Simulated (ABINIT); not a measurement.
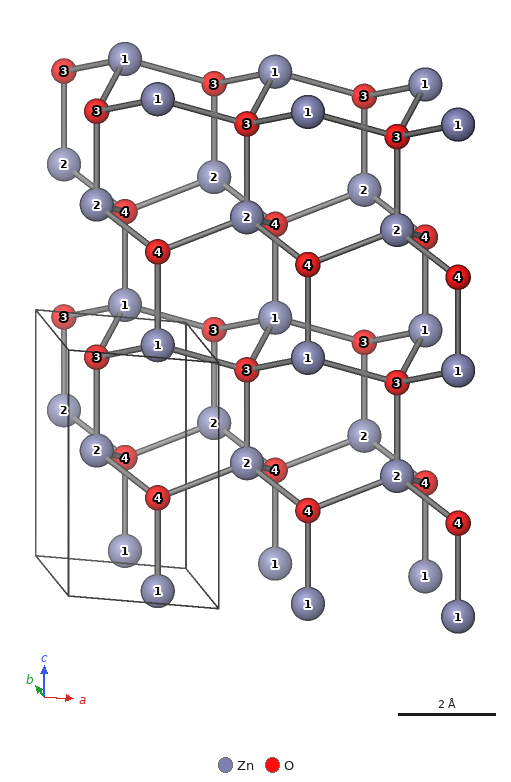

**Figure 1.** The structure as given in the input (ball-and-stick view of the cell of the calculation, repeated 3 × 2 × 2, seen slightly off an axis; atoms are numbered from 1 in the order of the input).

# ZnO: positron calculation (part 1 of 2)

System: ZnO (P6₃mc, 4 atoms in the cell).
Method: Kohn-Sham DFT of a periodic cell, PBE, JTH PAW PBE v2.0, no spin polarisation (ABINIT 10.8.3).

The structure derives from an entry of the Crystallography Open Database.

## The input
```
# Datasets
ndtset 2

# Pseudopotentials
pp_dirpath "./"
pseudos "Zn.GGA_PBE-JTH.xml, O.GGA_PBE-JTH.xml"

# Structure
acell 3*1.0
rprim
     6.1928821054     0.0000000000     0.0000000000
    -3.0964410527     5.3631932206     0.0000000000
     0.0000000000     0.0000000000     9.9884588964
ntypat 2
znucl 30 8
natom 4
typat 1 1 2 2
chkprim 0
chksymtnons 0
tolsym 1.0e-6
xred
            2/3            1/3  -0.0001308100
            1/3            2/3   0.4998691900
            1/3            2/3   0.8791408100
            2/3            1/3   0.3791408100

# Plane-wave basis
ecut 489.804952 eV
pawecutdg 36.0
ecutsm 0.5

# Exchange and correlation
ixc 11

# SCF cycle
nstep 80

# Output
iomode 3
prteig 0
prtebands 0
prtwf 0

# Dataset 1: electrons
kptopt1 1
ngkpt1 6 6 4
nshiftk1 1
shiftk1 0.0 0.0 0.0
nband1 22
occopt1 3
tsmear1 0.00183747
tolvrs1 1.0e-10
prtden1 1

# Dataset 2: positron in the electrons' density
positron2 1
ixcpositron2 11
getden2 1
kptopt2 0
nkpt2 1
kpt2 0.0 0.0 0.0
nband2 1
occopt2 2
occ2 1.0
posocc2 1.0
toldfe2 1.0e-9
optforces2 0
optstress2 0
prtden2 0
```

Machine: 1 thread of Intel Xeon (Granite Rapids), 128 GiB of memory available, shared host.

Launched with:
```bash
abinit run.abi > log 2>&1
```

## Output
```
.Version 10.8.3 of ABINIT
 DATASET    1 : space group P6_3 m c (#186); Bravais hP (primitive hexag.)
================================================================================
 Values of the parameters that define the memory need for DATASET  1.
     intxc =       0    ionmov =       0      iscf =      17    lmnmax =      18
     lnmax =       6     mgfft =      40  mpssoang =       3    mqgrid =    3001
     natom =       4  nloc_mem =       2    nspden =       1   nspinor =       1
    nsppol =       1      nsym =      12    n1xccc =       1    ntypat =       2
    occopt =       3   xclevel =       2
       mpw =        1230          nfft =       23040          nkpt =          21
 PAW method is used; the additional fine FFT grid is defined by:
   mgfftf=        54    nfftf =     69984
================================================================================
================================================================================

 DATASET    2 : space group P6_3 m c (#186); Bravais hP (primitive hexag.)
================================================================================
 Values of the parameters that define the memory need for DATASET  2.
     intxc =       0    ionmov =       0      iscf =      17    lmnmax =      18
     lnmax =       6     mgfft =      40  mpssoang =       3    mqgrid =    3001
     natom =       4  nloc_mem =       2    nspden =       1   nspinor =       1
    nsppol =       1      nsym =      12    n1xccc =       1    ntypat =       2
    occopt =       2   xclevel =       2
       mpw =         607          nfft =       23040          nkpt =           1
 PAW method is used; the additional fine FFT grid is defined by:
   mgfftf=        54    nfftf =     69984
================================================================================
================================================================================

--------------------------------------------------------------------------------
------------- Echo of variables that govern the present computation ------------
--------------------------------------------------------------------------------
 -outvars: echo values of preprocessed input variables --------
            acell      1.0000000000E+00  1.0000000000E+00  1.0000000000E+00 Bohr
              amu      6.53900000E+01  1.59994000E+01
          chkprim           0
      chksymtnons           0
             ecut      1.80000000E+01 Hartree
           ecutsm      5.00000000E-01 Hartree
           getden1          0
           getden2          1
              ixc          11
      ixcpositron1          1
      ixcpositron2         11
           jdtset        1    2
           kptopt1          1
           kptopt2          0
         kptrlatt        6    0    0      0    6    0      0    0    4
          kptrlen1     3.71572926E+01
          kptrlen2     3.00000000E+01
            natom           4
            nband1         22
            nband2          1
           ndtset           2
            ngfft          24      24      40
          ngfftdg          36      36      54
             nkpt1         21
             nkpt2          1
            nstep          80
             nsym          12
           ntypat           2
           occopt1          3
           occopt2          2
        optforces1          2
        optforces2          0
        optstress1          1
        optstress2          0
        pawecutdg      3.60000000E+01 Hartree
         positron1          0
         positron2          1
           prtden1          1
           prtden2          0
        prtebands           0
           prteig           0
            prtwf           0
            rprim      6.1928821054E+00  0.0000000000E+00  0.0000000000E+00
                      -3.0964410527E+00  5.3631932206E+00  0.0000000000E+00
                       0.0000000000E+00  0.0000000000E+00  9.9884588964E+00
           shiftk1     0.00000000E+00  0.00000000E+00  0.00000000E+00
           shiftk2     5.00000000E-01  5.00000000E-01  5.00000000E-01
          spgroup         186
           toldfe1     0.00000000E+00 Hartree
           toldfe2     1.00000000E-09 Hartree
           tolsym      1.00000000E-06
           tolvrs1     1.00000000E-10
           tolvrs2     0.00000000E+00
           tsmear1     1.83747000E-03 Hartree
           tsmear2     1.00000000E-02 Hartree
            typat      1  1  2  2
           useylm           1
           xangst      1.6385660389E+00  9.4602654270E-01 -6.9141781464E-04
                       2.7794617578E-16  1.8920530854E+00  2.6421409904E+00
                       2.7794617578E-16  1.8920530854E+00  4.6468436481E+00
                       1.6385660389E+00  9.4602654270E-01  2.0040112399E+00
            xcart      3.0964410527E+00  1.7877310735E+00 -1.3065903082E-03
                       5.2524214997E-16  3.5754621471E+00  4.9929228579E+00
                       5.2524214997E-16  3.5754621471E+00  8.7812618448E+00
                       3.0964410527E+00  1.7877310735E+00  3.7870323966E+00
             xred      6.6666666667E-01  3.3333333333E-01 -1.3081000000E-04
                       3.3333333333E-01  6.6666666667E-01  4.9986919000E-01
                       3.3333333333E-01  6.6666666667E-01  8.7914081000E-01
                       6.6666666667E-01  3.3333333333E-01  3.7914081000E-01
            znucl       30.00000    8.00000

================================================================================

 chkinp: Checking input parameters for consistency, jdtset=   1.

 chkinp: Checking input parameters for consistency, jdtset=   2.

================================================================================
== DATASET  1 ==================================================================

--- !DatasetInfo
iteration_state: {dtset: 1, }
dimensions: {natom: 4, nkpt: 21, mband: 22, nsppol: 1, nspinor: 1, nspden: 1, mpw: 1230, }
cutoff_energies: {ecut:  18.0, pawecutdg:  36.0, }
electrons: {nelect:   3.60000000E+01, charge:   0.00000000E+00, occopt:   3.00000000E+00, tsmear:   1.83747000E-03, }
meta: {optdriver: 0, ionmov: 0, optcell: 0, iscf: 17, paral_kgb: 0, }
...

 Exchange-correlation functional for the present dataset will be:
  GGA: Perdew-Burke-Ernzerhof functional - ixc=11
  J.P.Perdew, K.Burke, M.Ernzerhof, PRL 77, 3865 (1996)

 Real(R)+Recip(G) space primitive vectors, cartesian coordinates (Bohr,Bohr^-1):
 R(1)=  6.1928821  0.0000000  0.0000000  G(1)=  0.1614757  0.0932280  0.0000000
 R(2)= -3.0964411  5.3631932  0.0000000  G(2)=  0.0000000  0.1864561  0.0000000
 R(3)=  0.0000000  0.0000000  9.9884589  G(3)=  0.0000000  0.0000000  0.1001155
 Unit cell volume ucvol=  3.3175291E+02 bohr^3
 Angles (23,13,12)=  9.00000000E+01  9.00000000E+01  1.20000000E+02 degrees

 Coarse grid specifications (used for wave-functions):

 getcut: wavevector=  0.0000  0.0000  0.0000  ngfft=  24  24  40
         ecut(hartree)=     18.000   => boxcut(ratio)=   2.02916

 Fine grid specifications (used for densities):

 getcut: wavevector=  0.0000  0.0000  0.0000  ngfft=  36  36  54
         ecut(hartree)=     36.000   => boxcut(ratio)=   2.00161

--- Pseudopotential description ------------------------------------------------
- pspini: atom type   1  psp file is ./Zn.GGA_PBE-JTH.xml
 Pseudopotential format is: paw10
 basis_size (lnmax)=  6 (lmn_size= 18), orbitals=   0   0   1   1   2   2
 Spheres core radius: rc_sph= 2.30769763
 Shapefunction is SIN type: shapef(r)=[sin(pi*r/rshp)/(pi*r/rshp)]**2
 Radius for shape functions =  1.80965103
 Compensation charge density is not taken into account in XC energy/potential

- pspini: atom type   2  psp file is ./O.GGA_PBE-JTH.xml
 Pseudopotential format is: paw10
 basis_size (lnmax)=  4 (lmn_size=  8), orbitals=   0   0   1   1
 Spheres core radius: rc_sph= 1.41465230
 Shapefunction is SIN type: shapef(r)=[sin(pi*r/rshp)/(pi*r/rshp)]**2
 Radius for shape functions =  1.20231231
 Compensation charge density is not taken into account in XC energy/potential

   9.24308564E+02                                ecore*ucvol(ha*bohr**3)
--------------------------------------------------------------------------------

================================================================================

--- !BeginCycle
iteration_state: {dtset: 1, }
solver: {iscf: 17, nstep: 80, nline: 4, wfoptalg: 10, }
tolerances: {tolvrs: 1.00E-10, }
...

     iter   Etot(hartree)      deltaE(h)  residm     nres2
 ETOT  1  -160.27405529920    -1.603E+02 3.651E+00 6.030E+00
 ETOT  2  -161.02325952883    -7.492E-01 4.095E-01 1.710E+01
 ETOT  3  -160.98288973033     4.037E-02 9.402E-02 7.836E+00
 ETOT  4  -160.95658207825     2.631E-02 4.874E-02 8.684E-01
 ETOT  5  -160.98520238297    -2.862E-02 2.776E-02 5.411E+00
 ETOT  6  -160.99029145321    -5.089E-03 1.671E-02 7.011E+00
 ETOT  7  -160.97363775665     1.665E-02 1.136E-02 1.521E+00
 ETOT  8  -160.97109762464     2.540E-03 5.857E-03 1.585E-01
 ETOT  9  -160.97454031277    -3.443E-03 5.000E-03 9.580E-01
 ETOT 10  -160.97450894812     3.136E-05 4.280E-03 2.246E-01
 ETOT 11  -160.97421813285     2.908E-04 2.159E-03 1.607E-01
 ETOT 12  -160.97372584783     4.923E-04 6.929E-04 2.666E-03
 ETOT 13  -160.97426320487    -5.374E-04 5.065E-04 1.284E-01
 ETOT 14  -160.97425023259     1.297E-05 1.477E-04 1.239E-01
 ETOT 15  -160.97417293447     7.730E-05 7.180E-05 9.826E-02
 ETOT 16  -160.97407641161     9.652E-05 2.412E-04 5.281E-02
 ETOT 17  -160.97421203669    -1.356E-04 2.074E-04 6.941E-02
 ETOT 18  -160.97398193822     2.301E-04 3.510E-04 1.955E-02
 ETOT 19  -160.97396228714     1.965E-05 2.485E-05 1.204E-02
 ETOT 20  -160.97398880325    -2.652E-05 3.433E-05 4.699E-03
 ETOT 21  -160.97399432692    -5.524E-06 4.125E-06 4.247E-03
 ETOT 22  -160.97397293960     2.139E-05 7.537E-05 1.136E-04
 ETOT 23  -160.97397997865    -7.039E-06 4.585E-06 2.034E-03
 ETOT 24  -160.97397870864     1.270E-06 4.326E-07 1.208E-03
 ETOT 25  -160.97397978863    -1.080E-06 1.539E-06 1.506E-03
 ETOT 26  -160.97397768081     2.108E-06 5.304E-07 7.522E-04
 ETOT 27  -160.97397766676     1.405E-08 1.076E-06 7.252E-04
 ETOT 28  -160.97397604544     1.621E-06 7.802E-07 1.930E-04
 ETOT 29  -160.97397638562    -3.402E-07 2.238E-07 6.939E-05
 ETOT 30  -160.97397620486     1.808E-07 5.829E-07 1.711E-05
 ETOT 31  -160.97397635546    -1.506E-07 2.807E-07 9.439E-05
 ETOT 32  -160.97397648423    -1.288E-07 1.501E-07 1.607E-04
 ETOT 33  -160.97397647911     5.114E-09 1.293E-08 1.561E-04
 ETOT 34  -160.97397648675    -7.639E-09 1.630E-08 1.568E-04
 ETOT 35  -160.97397654256    -5.581E-08 1.256E-08 1.744E-04
 ETOT 36  -160.97397673464    -1.921E-07 6.020E-09 2.617E-04
 ETOT 37  -160.97397668965     4.499E-08 8.074E-09 2.483E-04
 ETOT 38  -160.97397651637     1.733E-07 3.238E-09 1.660E-04
 ETOT 39  -160.97397624826     2.681E-07 1.190E-07 1.682E-05
 ETOT 40  -160.97397620431     4.395E-08 5.572E-08 5.381E-06
 ETOT 41  -160.97397617601     2.830E-08 3.513E-08 1.420E-06
 ETOT 42  -160.97397618181    -5.800E-09 1.608E-08 2.583E-06
 ETOT 43  -160.97397617915     2.659E-09 3.247E-09 1.412E-06
 ETOT 44  -160.97397621333    -3.418E-08 5.672E-09 1.369E-05
 ETOT 45  -160.97397618541     2.792E-08 4.290E-09 3.895E-06
 ETOT 46  -160.97397618003     5.386E-09 1.736E-09 1.304E-06
 ETOT 47  -160.97397617812     1.907E-09 8.247E-10 3.988E-07
 ETOT 48  -160.97397617768     4.335E-10 1.831E-10 1.491E-07
 ETOT 49  -160.97397617746     2.251E-10 3.186E-10 1.239E-09
 ETOT 50  -160.97397617756    -1.019E-10 8.025E-11 1.218E-09
 ETOT 51  -160.97397617756    -2.558E-13 9.903E-12 1.991E-10
 ETOT 52  -160.97397617756    -7.390E-13 2.915E-12 7.850E-11

 At SCF step   52       nres2   =  7.85E-11 < tolvrs=  1.00E-10 =>converged.

 Cartesian components of stress tensor (hartree/bohr^3)
  sigma(1 1)=  1.45516466E-07  sigma(3 2)=  0.00000000E+00
  sigma(2 2)=  1.45533123E-07  sigma(3 1)=  0.00000000E+00
  sigma(3 3)=  3.98385700E-06  sigma(2 1)=  0.00000000E+00

--- !ResultsGS
iteration_state: {dtset: 1, }
comment   : Summary of ground state results
lattice_vectors:
- [  6.1928821,   0.0000000,   0.0000000, ]
- [ -3.0964411,   5.3631932,   0.0000000, ]
- [  0.0000000,   0.0000000,   9.9884589, ]
lattice_lengths: [   6.19288,    6.19288,    9.98846, ]
lattice_angles: [ 90.000,  90.000, 120.000, ] # degrees, (23, 13, 12)
lattice_volume:   3.3175291E+02
convergence: {deltae: -7.390E-13, res2:  7.850E-11, residm:  2.915E-12, diffor: null, }
etotal    :  -1.60973976E+02
entropy   :   0.00000000E+00
fermie    :   2.23146191E-01
cartesian_stress_tensor: # hartree/bohr^3
- [  1.45516466E-07,   0.00000000E+00,   0.00000000E+00, ]
- [  0.00000000E+00,   1.45533123E-07,   0.00000000E+00, ]
- [  0.00000000E+00,   0.00000000E+00,   3.98385700E-06, ]
pressure_GPa:  -4.1924E-02
xred      :
- [  6.6667E-01,   3.3333E-01,  -1.3081E-04, Zn]
- [  3.3333E-01,   6.6667E-01,   4.9987E-01, Zn]
- [  3.3333E-01,   6.6667E-01,   8.7914E-01,  O]
- [  6.6667E-01,   3.3333E-01,   3.7914E-01,  O]
cartesian_forces: # hartree/bohr
- [ -0.00000000E+00,  -0.00000000E+00,   1.90726968E-05, ]
- [ -0.00000000E+00,  -0.00000000E+00,   1.90726968E-05, ]
- [ -2.22615953E-26,  -1.28527381E-26,  -1.90726968E-05, ]
- [  2.22615953E-26,   1.28527381E-26,  -1.90726968E-05, ]
force_length_stats: {min:   1.90726968E-05, max:   1.90726968E-05, mean:   1.90726968E-05, }
...

 Integrated electronic density in atomic spheres:
 ------------------------------------------------
 Atom  Sphere_radius  Integrated_density
    1        2.30770         10.85645699
    2        2.30770         10.85645699
    3        1.41465          4.55014063
    4        1.41465          4.55014063

================================================================================

 ----iterations are completed or convergence reached----
```
